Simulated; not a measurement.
Geometry relaxation of Ge19Si18 (charge +2) (part 1 of 3)

- system: Ge19Si18 (defect cell, 37 atoms in the cell, total charge +2)
- method: DFT PBE, scalar-relativistic, plane waves, PAW, no spin polarisation

The structure derives from a Materials Project entry. It belongs to a series of runs on one base structure; here: Ge interstitial, charge +2, atoms relaxed at the host's cell. Figures and captions count atoms from 1; the log counts them from 0 in places.

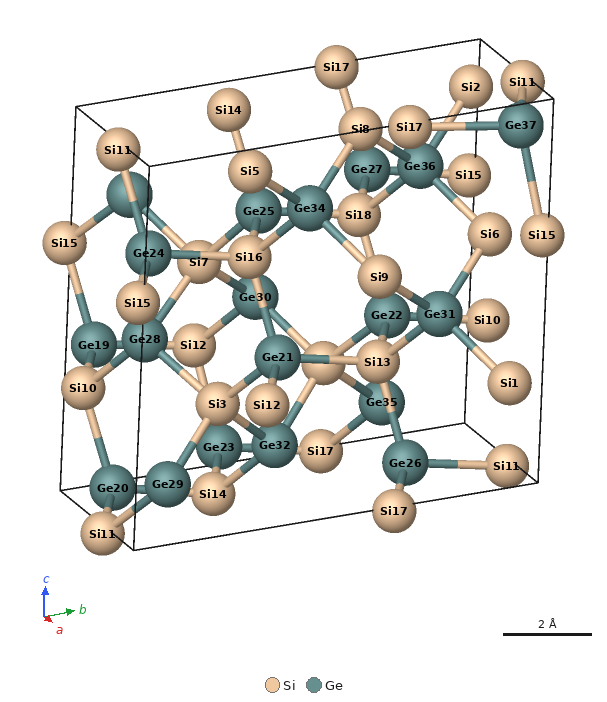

The structure as given in the input (ball-and-stick view of the cell of the calculation, seen slightly off an axis; atoms are numbered from 1 in the order of the input). An atom can appear more than once, as a periodic image.

Input file:
```yaml
crystal:
  lattice:
    - [-5.9144535465, 3.4147113472, -6.5099938009]
    - [5.9144535465, 3.4147113472, -6.5099938009]
    - [0.0, -6.8294226944, -6.5099938009]
  atoms:
    - { symbol: Si, position: [0.9316402413, 0.932203506, 0.2609548289] }
    - { symbol: Si, position: [0.2621351787, 0.9322293221, 0.9286705765] }
    - { symbol: Si, position: [0.5911244912, 0.2716210303, 0.2702953705] }
    - { symbol: Si, position: [0.271375067, 0.5914176966, 0.2702645607] }
    - { symbol: Si, position: [0.9315671158, 0.264487359, 0.929934218] }
    - { symbol: Si, position: [0.5978981315, 0.9307824976, 0.5968295702] }
    - { symbol: Si, position: [0.271321687, 0.2715728024, 0.5900757387] }
    - { symbol: Si, position: [0.5979113983, 0.5981903333, 0.9295776943] }
    - { symbol: Si, position: [0.9306190284, 0.59817969, 0.5968421739] }
    - { symbol: Si, position: [0.320627827, 0.9862665902, 0.3195769787] }
    - { symbol: Si, position: [0.6450270141, 0.9881919933, 0.9909315672] }
    - { symbol: Si, position: [0.9859980169, 0.3209271568, 0.3195800355] }
    - { symbol: Si, position: [0.6540609337, 0.6543123964, 0.3226443953] }
    - { symbol: Si, position: [0.3205689312, 0.3208714332, 0.9850226136] }
    - { symbol: Si, position: [0.990170973, 0.9875995613, 0.6455667715] }
    - { symbol: Si, position: [0.6541044296, 0.3238503623, 0.6531142774] }
    - { symbol: Si, position: [0.9848572817, 0.6479763737, 0.9862452631] }
    - { symbol: Si, position: [0.3236446354, 0.6542850608, 0.6530935658] }
    - { symbol: Ge, position: [0.0579242815, 0.0582711443, 0.3791409994] }
    - { symbol: Ge, position: [0.380121334, 0.0581961432, 0.0568714498] }
    - { symbol: Ge, position: [0.7223776296, 0.3916081358, 0.390428361] }
    - { symbol: Ge, position: [0.3913551054, 0.7226817914, 0.3903918912] }
    - { symbol: Ge, position: [0.0578626579, 0.3803645976, 0.0568914159] }
    - { symbol: Ge, position: [0.720289548, 0.0596110569, 0.7193336739] }
    - { symbol: Ge, position: [0.3913922544, 0.3915566981, 0.7214108642] }
    - { symbol: Ge, position: [0.7203907395, 0.7205529461, 0.0584449329] }
    - { symbol: Ge, position: [0.059427128, 0.7204987817, 0.7194057518] }
    - { symbol: Ge, position: [0.4450440624, 0.1110530649, 0.4439475979] }
    - { symbol: Ge, position: [0.7729788786, 0.12110796, 0.1157363287] }
    - { symbol: Ge, position: [0.1108083138, 0.4453185598, 0.4439422415] }
    - { symbol: Ge, position: [0.7792762476, 0.7794977382, 0.4443577606] }
    - { symbol: Ge, position: [0.4450303604, 0.4452782905, 0.1097301501] }
    - { symbol: Ge, position: [0.1218118298, 0.1195037337, 0.7685032614] }
    - { symbol: Ge, position: [0.7792376805, 0.4457570831, 0.7781753733] }
    - { symbol: Ge, position: [0.1186191189, 0.7692492651, 0.113067104] }
    - { symbol: Ge, position: [0.4454331844, 0.7795083519, 0.7782104227] }
    - { symbol: Ge, position: [0.9318786418, 0.9331631768, 0.9320852255] }
  host:
    lattice:
      - [3.942969031, 0.0, 0.0]
      - [-1.9714845155, 3.4147113472, 0.0]
      - [0.0, 0.0, 6.5099938009]
    atoms:
      - { symbol: Si, position: [0.6666666667, 0.3333333333, 0.8746386437] }
      - { symbol: Si, position: [0.3333333333, 0.6666666667, 0.3746386437] }
      - { symbol: Ge, position: [0.6666666667, 0.3333333333, 0.5003603563] }
      - { symbol: Ge, position: [0.3333333333, 0.6666666667, 0.0003603563] }
total_charge: 2
basis:
  ecutwfc: 420
  xc_grid: 2
kpoints:
  mp_grid: { grid: [2, 2, 2], shift: [0.5, 0.5, 0.5] }
hamiltonian:
  xc: pbe
scf:
  occupations: { method: gaussian, width: 0.02 }
output:
  forces: true
  stress: false
  eigenvalues: true
  charged_corrections:
    defect_position: [0.94047619, 0.94047619, 0.94047619]
    epsilon: [[14.1614, 0.0, 0.0], [0.0, 14.1614, 0.0], [0.0, 0.0, 15.2747]]
  write_density: true
  write_potential: true
  elf: true
  volumetric_format: npy
relax:
  adjacent_minimum: "off"
  f_tol: 0.025
  max_steps: 45
```

Run as:
```bash
dft run input.yaml --threads 4 --pin off --max-ram 10240MiB --backend cpu --events-out ev --progress --plain --runs-dir out
```

Log:
```
Engine: dft, x86_64-unknown-linux-gnu
Pseudopotentials: kind: paw
Pseudopotential: Si, paw, valence charge 4, recommended cutoff 420 eV (normal), Si.paw
Pseudopotential: Ge, paw, valence charge 14, recommended cutoff 420 eV (normal), Ge.paw
Functional definition: PBE
  parameter kappa = 0.804
  parameter beta = 0.06672455060314922
  exchange = pbe_x(kappa = kappa, mu = beta*pi^2/3)
  correlation = pbe_c(beta = beta)
Crystal: 37 atoms, lattice volume = 788.861 Å³
Basis set: ecut = 420 eV, 15405 PW (Γ), exchange–correlation on 128×128×128 points (8 copies of the dense FFT grid, shifted against one another)
Bands: 205, of which v1, the nominal top of the filled ones, is band 168 counted from 1 (167 counted from 0)
Symmetry: 1 space group operations
Space group: P1 (ITA 1), of the structure as read, at distance tolerance 9.2e-5 Å
k-points: 4 of 8 (time reversal used)
Non-local potential: Si, projectors of the file, l = 0: 2, l = 1: 2, l = 2: 2
Non-local potential: Ge, projectors of the file, l = 0: 2, l = 1: 2, l = 2: 3, l = 3: 1
PAW form: soft (Blöchl's): semilocal exchange-correlation on the pseudo side does not see the compensation charge
PAW one-centre angular grid: Si, 110 points (default); XC on 64 Gauss nodes
PAW one-centre angular grid: Ge, 590 points (default); XC on 64 Gauss nodes
Initial density: superposition of atomic densities (neutral atoms scaled as one to the charged cell's electrons: chi_scale 0, normalization atom), corrected by the library's trained network
Initial wavefunctions: pseudopotential atomic-orbital guess
Functional: x = pbe(κ = 0.804, μ = 0.2195149727645171), c = pbe(β = 0.06672455060314922)
SCF iter   1: F=—  HF=-93061.383549 eV  |F-HF|=—  |Δ(HF+E_count)|=         —  Δρ=1.80e-2  dr2=2.26e0  ethr=1.77e-3  ⟨swp⟩=6.0  Hψ=3139  notcnv=0  defer=9
preconditioner: auto → Resta (q_TF=auto, 2.367 Å⁻¹)  ε∞=5.1  [insulator: Δε(μ)=0.530 eV  Ē_g=7.924 eV  σ=0.020 eV  W_gap=1.00  n_scr=196 (ndim 8)  ℏωp=16.0 eV  f_vac=0.015  D(μ)=0.00/eV (n_scr^D=0)  ε∞_Penn≈5.1]
SCF iter   2: F=—  HF=-93060.541745 eV  |F-HF|=—  |Δ(HF+E_count)|=   8.42e-1  Δρ=6.14e-3  dr2=2.91e-1  ethr=6.73e-4  ⟨swp⟩=2.0  Hψ=1619  notcnv=0  defer=129
SCF iter   3: F=—  HF=-93060.387747 eV  |F-HF|=—  |Δ(HF+E_count)|=   1.54e-1  Δρ=2.88e-3  dr2=6.00e-2  ethr=8.67e-5  ⟨swp⟩=2.0  Hψ=1362  notcnv=0  defer=129
SCF iter   4: F=—  HF=-93060.368240 eV  |F-HF|=—  |Δ(HF+E_count)|=   1.95e-2  Δρ=4.92e-4  dr2=2.96e-3  ethr=1.79e-5  ⟨swp⟩=2.0  Hψ=1382  notcnv=0  defer=129
SCF iter   5: F=—  HF=-93060.370228 eV  |F-HF|=—  |Δ(HF+E_count)|=   1.99e-3  Δρ=1.65e-4  dr2=3.79e-4  ethr=8.80e-7  ⟨swp⟩=2.0  Hψ=1363  notcnv=0  defer=129
SCF iter   6: F=—  HF=-93060.370267 eV  |F-HF|=—  |Δ(HF+E_count)|=   3.95e-5  Δρ=7.53e-5  dr2=6.85e-5  ethr=1.13e-7  ⟨swp⟩=2.0  Hψ=1363  notcnv=0  defer=129
SCF iter   7: F=-93060.370339 eV  HF=-93060.370326 eV  |F-HF|=1.36e-5  |Δ(HF+E_count)|=   5.87e-5  Δρ=2.64e-5  dr2=9.53e-6  ethr=4.65e-9  ⟨swp⟩=17.8  Hψ=9610  notcnv=0
SCF 1 converged in 7 iterations: F = -93060.370339 eV  dr2 = 9.53e-6
  greatest PAW one-centre occupation: 0.998 electrons in one spin orbital (limit 2), on the Ge atom at site 36 (counted from 0), in its partial waves of l = 2
relax step   1: F+E_penalty+E_count = -93060.37033933 eV  Δ(F+E_penalty+E_count) = +0.000e0 eV  max|allowed force component| = 6.066e-1 eV/Å  Δτ_max = 0.0000 Å  (7 SCF iters, dr2 threshold 1.56e-5 eV, accepted)
Initial density: handed on by an earlier stage of this run
Initial wavefunctions: those handed on with the density
iter 1 solved again at ethr=6.28e-6 eV; its pass at ethr=3.10e-3 eV (dr2=2.11e-2 eV) is discarded
SCF iter   1: F=—  HF=-93060.434179 eV  |F-HF|=—  |Δ(HF+E_count)|=         —  Δρ=2.18e-3  dr2=2.23e-2  ethr=6.28e-6  ⟨swp⟩=2.0  Hψ=2201  notcnv=0  defer=129
preconditioner: auto → Resta (q_TF=auto, 2.367 Å⁻¹)  ε∞=5.1  [insulator: Δε(μ)=0.561 eV  Ē_g=7.908 eV  σ=0.020 eV  W_gap=1.00  n_scr=196 (ndim 8)  ℏωp=16.0 eV  f_vac=0.021  D(μ)=0.00/eV (n_scr^D=0)  ε∞_Penn≈5.1]
SCF iter   2: F=—  HF=-93060.430804 eV  |F-HF|=—  |Δ(HF+E_count)|=   3.38e-3  Δρ=1.10e-3  dr2=4.61e-3  ethr=6.28e-6  ⟨swp⟩=2.0  Hψ=852  notcnv=0  defer=129
SCF iter   3: F=—  HF=-93060.430614 eV  |F-HF|=—  |Δ(HF+E_count)|=   1.89e-4  Δρ=1.72e-4  dr2=1.85e-4  ethr=1.37e-6  ⟨swp⟩=2.0  Hψ=1343  notcnv=0  defer=129
SCF iter   4: F=—  HF=-93060.430649 eV  |F-HF|=—  |Δ(HF+E_count)|=   3.49e-5  Δρ=5.35e-5  dr2=2.69e-5  ethr=5.52e-8  ⟨swp⟩=2.0  Hψ=1363  notcnv=0  defer=129
SCF iter   5: F=-93060.430639 eV  HF=-93060.430639 eV  |F-HF|=8.64e-8  |Δ(HF+E_count)|=   1.08e-5  Δρ=1.69e-5  dr2=2.55e-6  ethr=6.84e-9  ⟨swp⟩=17.0  Hψ=9413  notcnv=0
SCF 2 converged in 5 iterations: F = -93060.430639 eV  dr2 = 2.55e-6
relax step   2: F+E_penalty+E_count = -93060.43063872 eV  Δ(F+E_penalty+E_count) = -6.030e-2 eV  max|allowed force component| = 9.979e-2 eV/Å  Δτ_max = 0.0415 Å  (5 SCF iters, dr2 threshold 2.30e-5 eV, accepted)
SCF iter   1: F=—  HF=-93060.434185 eV  |F-HF|=—  |Δ(HF+E_count)|=         —  Δρ=7.17e-4  dr2=2.01e-3  ethr=7.43e-6  ⟨swp⟩=3.0  Hψ=1306  notcnv=0  defer=129
preconditioner: auto → Resta (q_TF=auto, 2.367 Å⁻¹)  ε∞=5.1  [insulator: Δε(μ)=0.557 eV  Ē_g=7.904 eV  σ=0.020 eV  W_gap=1.00  n_scr=196 (ndim 8)  ℏωp=16.0 eV  f_vac=0.021  D(μ)=0.00/eV (n_scr^D=0)  ε∞_Penn≈5.1]
SCF iter   2: F=—  HF=-93060.433950 eV  |F-HF|=—  |Δ(HF+E_count)|=   2.34e-4  Δρ=3.68e-4  dr2=4.85e-4  ethr=5.97e-7  ⟨swp⟩=1.0  Hψ=944  notcnv=0  defer=129
SCF iter   3: F=—  HF=-93060.433933 eV  |F-HF|=—  |Δ(HF+E_count)|=   1.72e-5  Δρ=4.61e-5  dr2=1.38e-5  ethr=1.44e-7  ⟨swp⟩=2.0  Hψ=1363  notcnv=0  defer=129
SCF iter   4: F=—  HF=-93060.434095 eV  |F-HF|=—  |Δ(HF+E_count)|=   1.62e-4  Δρ=1.54e-5  dr2=2.02e-6  ethr=4.12e-9  ⟨swp⟩=2.0  Hψ=1363  notcnv=0  defer=129
SCF iter   5: F=—  HF=-93060.434094 eV  |F-HF|=—  |Δ(HF+E_count)|=   1.09e-6  Δρ=4.70e-6  dr2=1.87e-7  ethr=6.00e-10  ⟨swp⟩=2.0  Hψ=1363  notcnv=0  defer=129
SCF iter   6: F=-93060.434094 eV  HF=-93060.434094 eV  |F-HF|=3.50e-8  |Δ(HF+E_count)|=   5.88e-8  Δρ=1.81e-6  dr2=3.60e-8  ethr=2.98e-11  ⟨swp⟩=13.0  Hψ=5467  notcnv=0
SCF 3 converged in 6 iterations: F = -93060.434094 eV  dr2 = 3.60e-8
relax step   3: F+E_penalty+E_count = -93060.43409375 eV  Δ(F+E_penalty+E_count) = -3.455e-3 eV  max|allowed force component| = 2.990e-2 eV/Å  Δτ_max = 0.0188 Å  (6 SCF iters, accepted)
SCF iter   1: F=—  HF=-93060.434774 eV  |F-HF|=—  |Δ(HF+E_count)|=         —  Δρ=6.97e-4  dr2=2.08e-3  ethr=7.34e-6  ⟨swp⟩=3.0  Hψ=1706  notcnv=0  defer=129
preconditioner: auto → Resta (q_TF=auto, 2.367 Å⁻¹)  ε∞=5.1  [insulator: Δε(μ)=0.558 eV  Ē_g=7.905 eV  σ=0.020 eV  W_gap=1.00  n_scr=196 (ndim 8)  ℏωp=16.0 eV  f_vac=0.021  D(μ)=0.00/eV (n_scr^D=0)  ε∞_Penn≈5.1]
SCF iter   2: F=—  HF=-93060.434378 eV  |F-HF|=—  |Δ(HF+E_count)|=   3.96e-4  Δρ=3.44e-4  dr2=4.24e-4  ethr=6.20e-7  ⟨swp⟩=2.0  Hψ=1102  notcnv=0  defer=129
SCF iter   3: F=—  HF=-93060.434319 eV  |F-HF|=—  |Δ(HF+E_count)|=   5.89e-5  Δρ=4.69e-5  dr2=1.36e-5  ethr=1.26e-7  ⟨swp⟩=2.0  Hψ=1363  notcnv=0  defer=129
SCF iter   4: F=—  HF=-93060.434493 eV  |F-HF|=—  |Δ(HF+E_count)|=   1.74e-4  Δρ=1.59e-5  dr2=2.05e-6  ethr=4.05e-9  ⟨swp⟩=2.0  Hψ=1363  notcnv=0  defer=129
SCF iter   5: F=—  HF=-93060.434493 eV  |F-HF|=—  |Δ(HF+E_count)|=   7.67e-7  Δρ=4.66e-6  dr2=1.65e-7  ethr=6.10e-10  ⟨swp⟩=2.0  Hψ=1363  notcnv=0  defer=129
SCF iter   6: F=-93060.434493 eV  HF=-93060.434493 eV  |F-HF|=2.37e-8  |Δ(HF+E_count)|=   5.30e-8  Δρ=1.53e-6  dr2=2.52e-8  ethr=2.98e-11  ⟨swp⟩=14.0  Hψ=5877  notcnv=0
SCF 4 converged in 6 iterations: F = -93060.434493 eV  dr2 = 2.52e-8
relax step   4: F+E_penalty+E_count = -93060.43449270 eV  Δ(F+E_penalty+E_count) = -3.990e-4 eV  max|allowed force component| = 2.393e-2 eV/Å  Δτ_max = 0.0408 Å  (6 SCF iters, accepted)
```

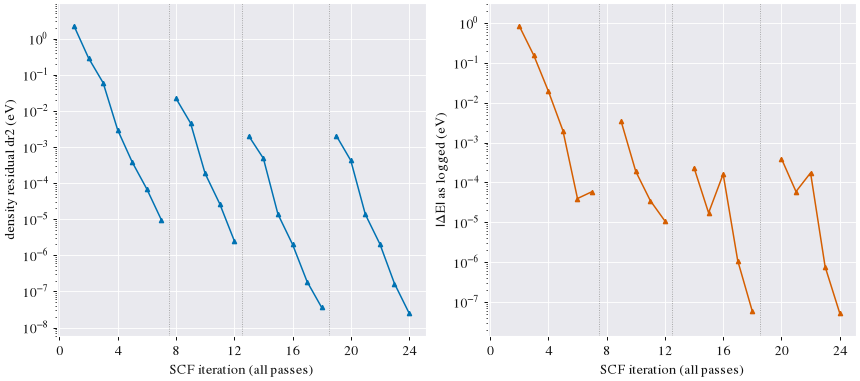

Convergence of the self-consistent field: density residual dr2 and size of the energy change against the SCF iteration. The dotted lines part the SCF passes of the relaxation: geometry steps, rejected trials and re-solves on a re-selected basis. The passes take 7, 5, 6 and 6 iterations.

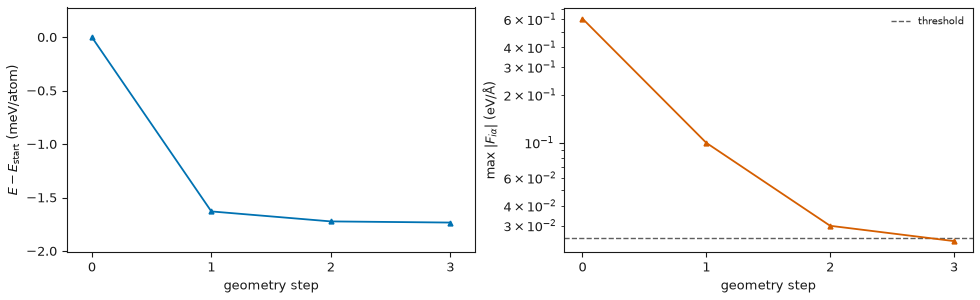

Progress of the relaxation, step by step (the first geometry is step 0 here and step 1 in the log).

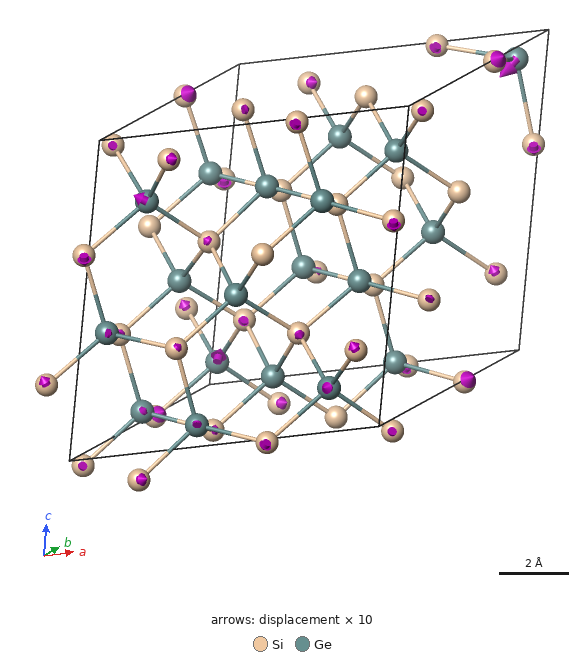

The starting structure with the displacements as pink arrows, magnified 10 times (ball-and-stick view of the cell of the calculation, with bonded neighbours outside it, seen slightly off an axis). The atom that moves furthest is Ge37 (0.078 Å). Largest moves by element: Ge 0.078 Å, Si 0.061 Å. The cell stays as it was. Among the contacts that change: Si17–Ge26 2.429 → 2.478 Å, Si17–Ge23 2.455 → 2.413 Å, Si1–Ge35 2.475 → 2.448 Å, Si15–Ge19 2.439 → 2.413 Å. Among the angles that change: Ge23–Si17–Ge37 172.6° → 175.4°, Si11–Ge37–Si17 101.6° → 104.3°, Si4–Ge35–Si17 112.1° → 109.5°. Over 3 geometry steps the energy falls by 1.7 meV per atom. The largest force component goes from 0.61 to 0.024 eV/Å. (Atoms are counted from 1 in the order of the input.)

```
SCF converged after 6 iterations
Free energy (F): -93060.434493 eV
Harris-Foulkes:  -93060.434493 eV  (|F-HF|=2.37e-8)
Internal energy: -93060.434493 eV  (E = F + TS)
E sigma→0 (E₀):  -93060.434493 eV
Fermi energy:    7.594353 eV
--- Per-component energies (eV) ---
  E_band       = -2894.404922
  E_kinetic    = 2813.669459
  E_local      = -50748.120191  (includes V_loc(G=0)·N_el)
  E_nonlocal   = 8413.179249
  E_hartree    = 22331.807693
  E_xc         = -2407.950304
  E_vxc        = -2041.601782  (∫ρ·V_xc dr)
  E_paw        = -47608.097895  (= ΣΔE_a)
  E_vpaw       = -5995.152874  (= ΣTr[D̂ρ^β])
  E_aug_tail   = 0.006175  (compensation charges beyond the density's cutoff)
  E_ewald      = -25854.928678
  E_smearing   = -0.000000  (= −TS)
  E_closure    = 0.000000  (closes the sum)
  E_deformation_potential = 26.919038  (in the stress; not in F)
  Σ components = -93060.434493   (vs F -93060.434493, Δ=0.00e0)
```

Timing: the PBE relaxation behind this (37 atoms in its input) took 3.5 min on 4 threads of Intel Xeon at 2.5 GHz (Skylake/Cascade Lake), with a peak memory of 3 GiB. The machine was shared, so the time is rough. The program was a development build.
